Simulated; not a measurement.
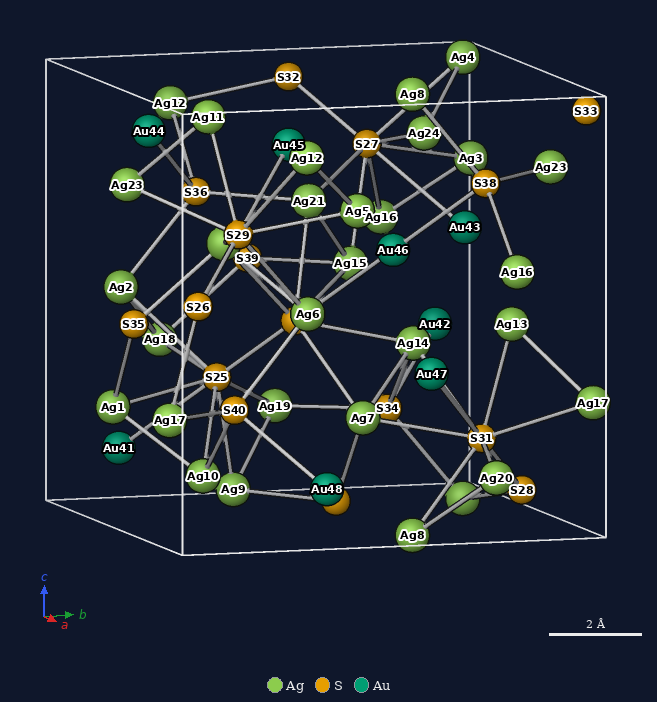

Figure 1. The input geometry (ball-and-stick view of the cell of the calculation, seen slightly off an axis; atoms are numbered from 1 in the order of the input).

Run report: Ag₃AuS₂, field-gradient calculation (part 1 of 2)

- system: Ag₃AuS₂ (P4₁32, 48 atoms in the cell)
- method: DFT, PBE, plane waves, PAW, no spin polarisation

The structure derives from an entry of the Crystallography Open Database. Figures and captions count atoms from 1; the log counts them from 0 in places.

### Input
```yaml
crystal:
  lattice:
    - [9.72, 0.0, 0.0]
    - [0.0, 9.72, 0.0]
    - [0.0, 0.0, 9.72]
  atoms:
    - { symbol: Ag, position: [0.36, 0.042, 0.255] }
    - { symbol: Ag, position: [0.208, 0.11, 0.505] }
    - { symbol: Ag, position: [0.14, 0.958, 0.755] }
    - { symbol: Ag, position: [0.292, 0.89, 0.005] }
    - { symbol: Ag, position: [0.86, 0.458, 0.745] }
    - { symbol: Ag, position: [0.708, 0.39, 0.495] }
    - { symbol: Ag, position: [0.64, 0.542, 0.245] }
    - { symbol: Ag, position: [0.792, 0.61, 0.995] }
    - { symbol: Ag, position: [0.255, 0.36, 0.042] }
    - { symbol: Ag, position: [0.505, 0.208, 0.11] }
    - { symbol: Ag, position: [0.755, 0.14, 0.958] }
    - { symbol: Ag, position: [0.005, 0.292, 0.89] }
    - { symbol: Ag, position: [0.745, 0.86, 0.458] }
    - { symbol: Ag, position: [0.495, 0.708, 0.39] }
    - { symbol: Ag, position: [0.245, 0.64, 0.542] }
    - { symbol: Ag, position: [0.995, 0.792, 0.61] }
    - { symbol: Ag, position: [0.89, 0.005, 0.292] }
    - { symbol: Ag, position: [0.042, 0.255, 0.36] }
    - { symbol: Ag, position: [0.11, 0.505, 0.208] }
    - { symbol: Ag, position: [0.958, 0.755, 0.14] }
    - { symbol: Ag, position: [0.39, 0.495, 0.708] }
    - { symbol: Ag, position: [0.542, 0.245, 0.64] }
    - { symbol: Ag, position: [0.61, 0.995, 0.792] }
    - { symbol: Ag, position: [0.458, 0.745, 0.86] }
    - { symbol: S, position: [0.305, 0.305, 0.305] }
    - { symbol: S, position: [0.945, 0.055, 0.555] }
    - { symbol: S, position: [0.195, 0.695, 0.805] }
    - { symbol: S, position: [0.555, 0.945, 0.055] }
    - { symbol: S, position: [0.805, 0.195, 0.695] }
    - { symbol: S, position: [0.445, 0.445, 0.445] }
    - { symbol: S, position: [0.695, 0.805, 0.195] }
    - { symbol: S, position: [0.055, 0.555, 0.945] }
    - { symbol: S, position: [0.965, 0.965, 0.965] }
    - { symbol: S, position: [0.285, 0.715, 0.215] }
    - { symbol: S, position: [0.535, 0.035, 0.465] }
    - { symbol: S, position: [0.215, 0.285, 0.715] }
    - { symbol: S, position: [0.465, 0.535, 0.035] }
    - { symbol: S, position: [0.785, 0.785, 0.785] }
    - { symbol: S, position: [0.035, 0.465, 0.535] }
    - { symbol: S, position: [0.715, 0.215, 0.285] }
    - { symbol: Au, position: [0.13, 0.13, 0.13] }
    - { symbol: Au, position: [0.12, 0.88, 0.38] }
    - { symbol: Au, position: [0.37, 0.87, 0.63] }
    - { symbol: Au, position: [0.38, 0.12, 0.88] }
    - { symbol: Au, position: [0.63, 0.37, 0.87] }
    - { symbol: Au, position: [0.62, 0.62, 0.62] }
    - { symbol: Au, position: [0.87, 0.63, 0.37] }
    - { symbol: Au, position: [0.88, 0.38, 0.12] }
kpoints:
  mp_grid: { grid: [4, 4, 4] }
scf:
  occupations: { method: fermi_dirac, width: 0.05 }
hamiltonian:
  xc: pbe
  pseudopotentials: { kind: paw }
output:
  forces: true
  stress: true
  populations: true
  efg:
    quadrupole_moments_barn: { S: -0.0694, Au: 0.547 }
    contact_densities: true
accuracy: low
```

Launched with:
```bash
dft run input.yaml --threads 4 --pin off --max-ram 8192MiB --backend cpu --events-out ev --progress --plain --runs-dir out
```

### Log
```
Ag, Au: output.efg is read without spin–orbit coupling, which moves field gradients at and beside such atoms by some per cent and up to a factor of two; PAW files take it under magnetization.noncollinear and magnetization.spin_orbit
Engine: dft, x86_64-unknown-linux-gnu
Pseudopotentials: kind: paw
Pseudopotential: Ag, paw, valence charge 19, recommended cutoff 420 eV (normal), Ag.paw
Pseudopotential: S, paw, valence charge 6, recommended cutoff 420 eV (normal), S.paw
Pseudopotential: Au, paw, valence charge 19, recommended cutoff 420 eV (normal), Au.paw
Functional definition: PBE
  parameter kappa = 0.804
  parameter beta = 0.06672455060314922
  exchange = pbe_x(kappa = kappa, mu = beta*pi^2/3)
  correlation = pbe_c(beta = beta)
Crystal: 48 atoms, lattice volume = 918.330 Å³
Basis set: ecut = 420 eV, 17845 PW (Γ), exchange–correlation on 144×144×144 points (8 copies of the dense FFT grid, shifted against one another)
Bands: 423, of which v1, the nominal top of the filled ones, is band 352 counted from 1 (351 counted from 0)
Symmetry: 24 space group operations
Space group: P4132 (ITA 213), of the structure as read, at distance tolerance 9.7e-5 Å
k-points: 10 of 64
Non-local potential: Ag, projectors of the file, l = 0: 3, l = 1: 2, l = 2: 2, l = 3: 1
Non-local potential: S, projectors of the file, l = 0: 2, l = 1: 2, l = 2: 2
Non-local potential: Au, projectors of the file, l = 0: 3, l = 1: 2, l = 2: 2, l = 3: 1
PAW form: soft (Blöchl's): semilocal exchange-correlation on the pseudo side does not see the compensation charge
PAW one-centre angular grid: Ag, 590 points (default); XC on 64 Gauss nodes
PAW one-centre angular grid: S, 110 points (default); XC on 64 Gauss nodes
PAW one-centre angular grid: Au, 590 points (default); XC on 64 Gauss nodes
Initial density: superposition of atomic densities (neutral atoms: chi_scale 0, normalization atom), corrected by the library's trained network
Initial wavefunctions: pseudopotential atomic-orbital guess
Functional: x = pbe(κ = 0.804, μ = 0.2195149727645171), c = pbe(β = 0.06672455060314922)
SCF iter   1: F=—  HF=-301790.324605 eV  |F-HF|=—  |Δ(HF+E_count)|=         —  Δρ=4.04e-3  dr2=2.06e-1  ethr=1.77e-3  ⟨swp⟩=5.0  Hψ=13511  notcnv=0  defer=290
preconditioner: auto → Kerker (q_TF=auto, 2.610 Å⁻¹)  [metal: Δε(μ)=0.087 eV  Ē_g=8.994 eV  σ=0.050 eV  W_gap=0.37  n_scr=256 (ndim 8)  ℏωp=25.9 eV  f_vac=0.007  D(μ)=8.28/eV (n_scr^D=26)]
SCF iter   2: F=—  HF=-301790.312943 eV  |F-HF|=—  |Δ(HF+E_count)|=   1.17e-2  Δρ=2.06e-3  dr2=6.41e-2  ethr=2.92e-5  ⟨swp⟩=2.3  Hψ=6410  notcnv=0  defer=541
SCF iter   3: F=—  HF=-301790.302323 eV  |F-HF|=—  |Δ(HF+E_count)|=   1.06e-2  Δρ=5.96e-4  dr2=8.55e-3  ethr=9.11e-6  ⟨swp⟩=2.0  Hψ=5902  notcnv=0  defer=541
SCF iter   4: F=—  HF=-301790.300844 eV  |F-HF|=—  |Δ(HF+E_count)|=   1.48e-3  Δρ=2.75e-4  dr2=1.49e-3  ethr=1.21e-6  ⟨swp⟩=2.0  Hψ=5900  notcnv=0  defer=541
SCF iter   5: F=—  HF=-301790.300665 eV  |F-HF|=—  |Δ(HF+E_count)|=   1.79e-4  Δρ=1.13e-4  dr2=2.59e-4  ethr=2.12e-7  ⟨swp⟩=2.0  Hψ=5580  notcnv=0  defer=541
SCF iter   6: F=—  HF=-301790.300569 eV  |F-HF|=—  |Δ(HF+E_count)|=   9.62e-5  Δρ=4.21e-5  dr2=2.76e-5  ethr=3.68e-8  ⟨swp⟩=2.0  Hψ=5738  notcnv=0  defer=541
SCF iter   7: F=—  HF=-301790.300073 eV  |F-HF|=—  |Δ(HF+E_count)|=   4.96e-4  Δρ=1.91e-5  dr2=6.83e-6  ethr=3.91e-9  ⟨swp⟩=2.0  Hψ=5901  notcnv=0  defer=541
SCF iter   8: F=—  HF=-301790.300073 eV  |F-HF|=—  |Δ(HF+E_count)|=   3.46e-7  Δρ=6.05e-6  dr2=9.16e-7  ethr=9.71e-10  ⟨swp⟩=2.4  Hψ=6122  notcnv=0  defer=541
SCF iter   9: F=-301790.300074 eV  HF=-301790.300074 eV  |F-HF|=1.26e-8  |Δ(HF+E_count)|=   1.83e-7  Δρ=2.37e-6  dr2=8.57e-8  ethr=1.42e-11  ⟨swp⟩=8.0  Hψ=20549  notcnv=0
SCF 1 converged in 9 iterations: F = -301790.300074 eV  dr2 = 8.57e-8
  greatest PAW one-centre occupation: 1.000 electrons in one spin orbital (limit 2), on the Ag atom at site 20 (counted from 0), in its partial waves of l = 0
```

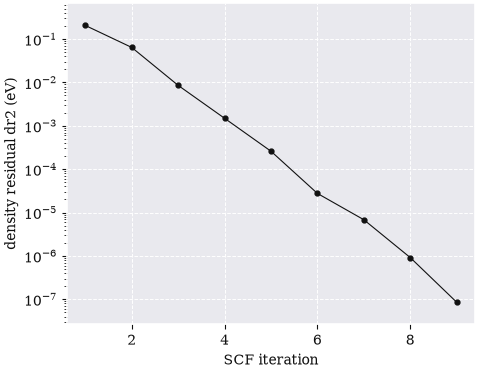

Figure 2. Convergence of the self-consistent field: density residual dr2 against the SCF iteration. The residual falls at every step.

```
SCF converged after 9 iterations
Free energy (F): -301790.300074 eV
Harris-Foulkes:  -301790.300074 eV  (|F-HF|=1.26e-8)
Internal energy: -301790.217551 eV  (E = F + TS)
E sigma→0 (E₀):  -301790.258812 eV
Entropy (-TS):   -0.082522 eV (-1.719 meV/atom)
Fermi energy:    12.235443 eV
--- Per-component energies (eV) ---
  E_band       = -9894.729567
  E_kinetic    = 19179.334239
  E_local      = -95826.978127  (includes V_loc(G=0)·N_el)
  E_nonlocal   = 3010.761273
  E_hartree    = 42914.610579
  E_xc         = -7784.743143
  E_vxc        = -9198.370655  (∫ρ·V_xc dr)
  E_paw        = -180932.760875  (= ΣΔE_a)
  E_vpaw       = -12888.759409  (= ΣTr[D̂ρ^β])
  E_aug_tail   = 0.018925  (compensation charges beyond the density's cutoff)
  E_ewald      = -82350.460422
  E_smearing   = -0.082522  (= −TS)
  E_closure    = -0.000000  (closes the sum)
  Σ components = -301790.300074   (vs F -301790.300074, Δ=0.00e0)
--- Forces (eV/Å), atoms counted from 1 ---
  atom   1  Ag     0.02250915    -1.17973001     1.11963040
  atom   2  Ag     1.17973001     0.02250915     1.11963040
  atom   3  Ag    -0.02250915     1.17973001     1.11963040
  atom   4  Ag    -1.17973001    -0.02250915     1.11963040
  atom   5  Ag     0.02250915     1.17973001    -1.11963040
  atom   6  Ag     1.17973001    -0.02250915    -1.11963040
  atom   7  Ag    -0.02250915    -1.17973001    -1.11963040
  atom   8  Ag    -1.17973001     0.02250915    -1.11963040
  atom   9  Ag     1.11963040     0.02250915    -1.17973001
  atom  10  Ag     1.11963040     1.17973001     0.02250915
  atom  11  Ag     1.11963040    -0.02250915     1.17973001
  atom  12  Ag     1.11963040    -1.17973001    -0.02250915
  atom  13  Ag    -1.11963040     0.02250915     1.17973001
  atom  14  Ag    -1.11963040     1.17973001    -0.02250915
  atom  15  Ag    -1.11963040    -0.02250915    -1.17973001
  atom  16  Ag    -1.11963040    -1.17973001     0.02250915
  atom  17  Ag    -0.02250915     1.11963040    -1.17973001
  atom  18  Ag    -1.17973001     1.11963040     0.02250915
  atom  19  Ag     0.02250915     1.11963040     1.17973001
  atom  20  Ag     1.17973001     1.11963040    -0.02250915
  atom  21  Ag    -0.02250915    -1.11963040     1.17973001
  atom  22  Ag    -1.17973001    -1.11963040    -0.02250915
  atom  23  Ag     0.02250915    -1.11963040    -1.17973001
  atom  24  Ag     1.17973001    -1.11963040     0.02250915
  atom  25  S     -0.05502659    -0.05502659    -0.05502659
  atom  26  S      0.05502659    -0.05502659    -0.05502659
  atom  27  S      0.05502659     0.05502659    -0.05502659
  atom  28  S     -0.05502659     0.05502659    -0.05502659
  atom  29  S     -0.05502659     0.05502659     0.05502659
  atom  30  S      0.05502659     0.05502659     0.05502659
  atom  31  S      0.05502659    -0.05502659     0.05502659
  atom  32  S     -0.05502659    -0.05502659     0.05502659
  atom  33  S      0.68193247     0.68193247     0.68193247
  atom  34  S     -0.68193247     0.68193247     0.68193247
  atom  35  S     -0.68193247    -0.68193247     0.68193247
  atom  36  S      0.68193247    -0.68193247     0.68193247
  atom  37  S      0.68193247    -0.68193247    -0.68193247
  atom  38  S     -0.68193247    -0.68193247    -0.68193247
  atom  39  S     -0.68193247     0.68193247    -0.68193247
  atom  40  S      0.68193247     0.68193247    -0.68193247
  atom  41  Au    -1.04960058    -1.04960058    -1.04960058
  atom  42  Au     1.04960058    -1.04960058    -1.04960058
  atom  43  Au     1.04960058     1.04960058    -1.04960058
  atom  44  Au    -1.04960058     1.04960058    -1.04960058
  atom  45  Au    -1.04960058     1.04960058     1.04960058
  atom  46  Au     1.04960058     1.04960058     1.04960058
  atom  47  Au     1.04960058    -1.04960058     1.04960058
  atom  48  Au    -1.04960058    -1.04960058     1.04960058
  max |Σ_I F_I| component: 1.11e-15 eV/Å
--- Stress (GPa, compression-positive) ---
        2.222122       0.000000       0.000000
        0.000000       2.222122       0.000000
        0.000000       0.000000       2.222122
  P = ⅓ Tr σ = 2.2221 GPa (22.221 kbar)
--- PAW observables at the nuclei: V_zz in 10²¹ V/m², potentials from the cell's mean, atoms counted from 1 ---
  atom   1  Ag V_zz =    -3.470537   η = 0.9249   by run symmetry: allowed
            electrostatic potential = -7478.905483 V   contact ρ = 948389.214981 e/Å³
  atom   2  Ag V_zz =    -3.470537   η = 0.9249   by run symmetry: allowed
            electrostatic potential = -7478.905483 V   contact ρ = 948389.214981 e/Å³
  atom   3  Ag V_zz =    -3.470537   η = 0.9249   by run symmetry: allowed
            electrostatic potential = -7478.905483 V   contact ρ = 948389.214981 e/Å³
  atom   4  Ag V_zz =    -3.470537   η = 0.9249   by run symmetry: allowed
            electrostatic potential = -7478.905483 V   contact ρ = 948389.214981 e/Å³
  atom   5  Ag V_zz =    -3.470537   η = 0.9249   by run symmetry: allowed
            electrostatic potential = -7478.905483 V   contact ρ = 948389.214981 e/Å³
  atom   6  Ag V_zz =    -3.470537   η = 0.9249   by run symmetry: allowed
            electrostatic potential = -7478.905483 V   contact ρ = 948389.214981 e/Å³
  atom   7  Ag V_zz =    -3.470537   η = 0.9249   by run symmetry: allowed
            electrostatic potential = -7478.905483 V   contact ρ = 948389.214981 e/Å³
  atom   8  Ag V_zz =    -3.470537   η = 0.9249   by run symmetry: allowed
            electrostatic potential = -7478.905483 V   contact ρ = 948389.214981 e/Å³
  atom   9  Ag V_zz =    -3.470537   η = 0.9249   by run symmetry: allowed
            electrostatic potential = -7478.905483 V   contact ρ = 948389.214981 e/Å³
  atom  10  Ag V_zz =    -3.470537   η = 0.9249   by run symmetry: allowed
            electrostatic potential = -7478.905483 V   contact ρ = 948389.214981 e/Å³
  atom  11  Ag V_zz =    -3.470537   η = 0.9249   by run symmetry: allowed
            electrostatic potential = -7478.905483 V   contact ρ = 948389.214981 e/Å³
  atom  12  Ag V_zz =    -3.470537   η = 0.9249   by run symmetry: allowed
            electrostatic potential = -7478.905483 V   contact ρ = 948389.214981 e/Å³
  atom  13  Ag V_zz =    -3.470537   η = 0.9249   by run symmetry: allowed
            electrostatic potential = -7478.905483 V   contact ρ = 948389.214981 e/Å³
  atom  14  Ag V_zz =    -3.470537   η = 0.9249   by run symmetry: allowed
            electrostatic potential = -7478.905483 V   contact ρ = 948389.214981 e/Å³
  atom  15  Ag V_zz =    -3.470537   η = 0.9249   by run symmetry: allowed
            electrostatic potential = -7478.905483 V   contact ρ = 948389.214981 e/Å³
  atom  16  Ag V_zz =    -3.470537   η = 0.9249   by run symmetry: allowed
            electrostatic potential = -7478.905483 V   contact ρ = 948389.214981 e/Å³
  atom  17  Ag V_zz =    -3.470537   η = 0.9249   by run symmetry: allowed
            electrostatic potential = -7478.905483 V   contact ρ = 948389.214981 e/Å³
  atom  18  Ag V_zz =    -3.470537   η = 0.9249   by run symmetry: allowed
            electrostatic potential = -7478.905483 V   contact ρ = 948389.214981 e/Å³
  atom  19  Ag V_zz =    -3.470537   η = 0.9249   by run symmetry: allowed
            electrostatic potential = -7478.905483 V   contact ρ = 948389.214981 e/Å³
  atom  20  Ag V_zz =    -3.470537   η = 0.9249   by run symmetry: allowed
            electrostatic potential = -7478.905483 V   contact ρ = 948389.214981 e/Å³
  atom  21  Ag V_zz =    -3.470537   η = 0.9249   by run symmetry: allowed
            electrostatic potential = -7478.905483 V   contact ρ = 948389.214981 e/Å³
  atom  22  Ag V_zz =    -3.470537   η = 0.9249   by run symmetry: allowed
            electrostatic potential = -7478.905483 V   contact ρ = 948389.214981 e/Å³
  atom  23  Ag V_zz =    -3.470537   η = 0.9249   by run symmetry: allowed
            electrostatic potential = -7478.905483 V   contact ρ = 948389.214981 e/Å³
  atom  24  Ag V_zz =    -3.470537   η = 0.9249   by run symmetry: allowed
            electrostatic potential = -7478.905483 V   contact ρ = 948389.214981 e/Å³
  atom  25  S  V_zz =   +17.512103   η = 0.0000   by run symmetry: allowed   C_q = -29.3868 MHz
            electrostatic potential = -1638.030723 V   contact ρ = 19777.379725 e/Å³
  atom  26  S  V_zz =   +17.512103   η = 0.0000   by run symmetry: allowed   C_q = -29.3868 MHz
            electrostatic potential = -1638.030723 V   contact ρ = 19777.379725 e/Å³
  atom  27  S  V_zz =   +17.512103   η = 0.0000   by run symmetry: allowed   C_q = -29.3868 MHz
            electrostatic potential = -1638.030723 V   contact ρ = 19777.379725 e/Å³
  atom  28  S  V_zz =   +17.512103   η = 0.0000   by run symmetry: allowed   C_q = -29.3868 MHz
            electrostatic potential = -1638.030723 V   contact ρ = 19777.379725 e/Å³
  atom  29  S  V_zz =   +17.512103   η = 0.0000   by run symmetry: allowed   C_q = -29.3868 MHz
            electrostatic potential = -1638.030723 V   contact ρ = 19777.379725 e/Å³
  atom  30  S  V_zz =   +17.512103   η = 0.0000   by run symmetry: allowed   C_q = -29.3868 MHz
            electrostatic potential = -1638.030723 V   contact ρ = 19777.379725 e/Å³
  atom  31  S  V_zz =   +17.512103   η = 0.0000   by run symmetry: allowed   C_q = -29.3868 MHz
            electrostatic potential = -1638.030723 V   contact ρ = 19777.379725 e/Å³
  atom  32  S  V_zz =   +17.512103   η = 0.0000   by run symmetry: allowed   C_q = -29.3868 MHz
            electrostatic potential = -1638.030723 V   contact ρ = 19777.379725 e/Å³
  atom  33  S  V_zz =    +8.422443   η = 0.0000   by run symmetry: allowed   C_q = -14.1336 MHz
            electrostatic potential = -1638.693915 V   contact ρ = 19773.820447 e/Å³
  atom  34  S  V_zz =    +8.422443   η = 0.0000   by run symmetry: allowed   C_q = -14.1336 MHz
            electrostatic potential = -1638.693915 V   contact ρ = 19773.820447 e/Å³
  atom  35  S  V_zz =    +8.422443   η = 0.0000   by run symmetry: allowed   C_q = -14.1336 MHz
            electrostatic potential = -1638.693915 V   contact ρ = 19773.820447 e/Å³
  atom  36  S  V_zz =    +8.422443   η = 0.0000   by run symmetry: allowed   C_q = -14.1336 MHz
            electrostatic potential = -1638.693915 V   contact ρ = 19773.820447 e/Å³
  atom  37  S  V_zz =    +8.422443   η = 0.0000   by run symmetry: allowed   C_q = -14.1336 MHz
            electrostatic potential = -1638.693915 V   contact ρ = 19773.820447 e/Å³
  atom  38  S  V_zz =    +8.422443   η = 0.0000   by run symmetry: allowed   C_q = -14.1336 MHz
            electrostatic potential = -1638.693915 V   contact ρ = 19773.820447 e/Å³
  atom  39  S  V_zz =    +8.422443   η = 0.0000   by run symmetry: allowed   C_q = -14.1336 MHz
            electrostatic potential = -1638.693915 V   contact ρ = 19773.820447 e/Å³
  atom  40  S  V_zz =    +8.422443   η = 0.0000   by run symmetry: allowed   C_q = -14.1336 MHz
            electrostatic potential = -1638.693915 V   contact ρ = 19773.820447 e/Å³
  atom  41  Au V_zz =    -7.166799   η = 0.0000   by run symmetry: allowed   C_q = -94.7910 MHz
            electrostatic potential = -16452.367101 V   contact ρ = 13078588.501567 e/Å³
  atom  42  Au V_zz =    -7.166799   η = 0.0000   by run symmetry: allowed   C_q = -94.7910 MHz
            electrostatic potential = -16452.367101 V   contact ρ = 13078588.501567 e/Å³
  atom  43  Au V_zz =    -7.166799   η = 0.0000   by run symmetry: allowed   C_q = -94.7910 MHz
            electrostatic potential = -16452.367101 V   contact ρ = 13078588.501567 e/Å³
  atom  44  Au V_zz =    -7.166799   η = 0.0000   by run symmetry: allowed   C_q = -94.7910 MHz
            electrostatic potential = -16452.367101 V   contact ρ = 13078588.501567 e/Å³
  atom  45  Au V_zz =    -7.166799   η = 0.0000   by run symmetry: allowed   C_q = -94.7910 MHz
            electrostatic potential = -16452.367101 V   contact ρ = 13078588.501567 e/Å³
  atom  46  Au V_zz =    -7.166799   η = 0.0000   by run symmetry: allowed   C_q = -94.7910 MHz
            electrostatic potential = -16452.367101 V   contact ρ = 13078588.501567 e/Å³
  atom  47  Au V_zz =    -7.166799   η = 0.0000   by run symmetry: allowed   C_q = -94.7910 MHz
```

Cost: the run behind this (48 atoms in its input) took 3.8 min on 4 threads of Intel Xeon at 2.7 GHz, with a peak memory of 5 GiB. The host was shared, and the program was a development build.
